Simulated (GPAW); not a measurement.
Two runs on AlCl3.

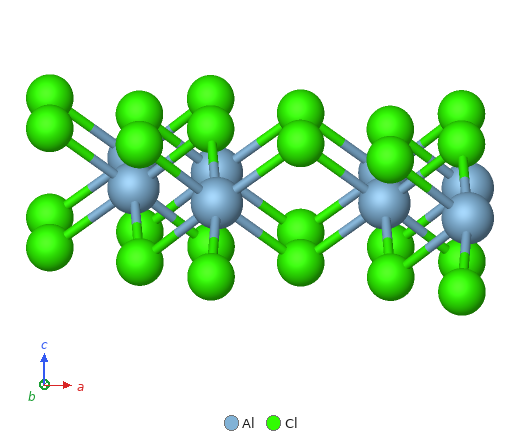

The structure (aluminium light blue, chlorine green). 2×2×1 cells are drawn.

The cell holds 8 atoms: 2 Al and 6 Cl. Cell: a = 5.910 Å, b = 5.910 Å, c = 13.600 Å, α = 90.0°, β = 90.0°, γ = 120.0°. It derives from AlCl3. Vacuum lies along c.

```
Al Cl
1.0
     5.90995    0.00000    0.00000
    -2.95093    5.12050    0.00000
     0.00000    0.00000   13.60000
Al Cl
2 6
Direct
  0.50825 0.84065 0.50000
  0.84065 0.50825 0.50000
  0.81714 0.17452 0.40349
  0.17437 0.53175 0.59651
  0.53175 0.17437 0.59651
  0.17452 0.81714 0.40349
  0.81547 0.81547 0.59716
  0.53342 0.53342 0.40284
```

The first (GPAW, one-shot HSE06 on LDA, PAW, 3×3×1 mesh, static) moved the gap on the mesh from 5.61 eV to 7.31 eV.

What gap does the second give (GPAW, G0W0 on LDA, PAW, 3×3×1 mesh, 201 bands, screening to 36 eV, full frequency, Hilbert transform)?

8.99 eV, that is +1.68 eV from the first. The hybrid holds a fixed share of exchange, while G0W0 computes the screening of this system.

These stock PAW sets were not made for GW.

In the G0W0 run levels were corrected at 1 k point alone, so a gap called «on the mesh» is the least over those, and an edge elsewhere would be missed.

Measured cost of this study's runs, whether or not they are used above (GPAW, AlCl3, 8 atoms, cutoff 450 eV), all on 8 MPI ranks of Arm Neoverse V2, shared host:

| run | level | k-mesh | bands | screening cutoff | frequencies | wall time |
| --- | --- | --- | --- | --- | --- | --- |
| SCF | LDA | 6×6×1 | – | – | – | 30 s |
| states at fixed density | LDA | 3×3×1 | 444 | – | – | 2.1 min |
| G0W0 | LDA | 3×3×1 | 201 | 36 eV | full frequency | 29 s |
| hybrid levels | HSE06 on LDA | 3×3×1 | – | – | – | 2.8 s |

Each time is that of one step. Some steps read the files of earlier runs, which need not all be listed here.

[Paths, hosts, dates, memory and timing lines, banners, echoed tables and standing remarks are left out of the program output.]

[Logs are printed without paths, hosts, clocks, repeated set-up lines and the standing remarks that a program may print on its own settings, such as how far it seeks lower states.]

[Runs of the session that timed out or met a known fault of the program may be left out.]

[Hosts, paths, dates, database ids (printed as entryN), source tags and the programs' standing remarks are cut or masked in the printed files.]
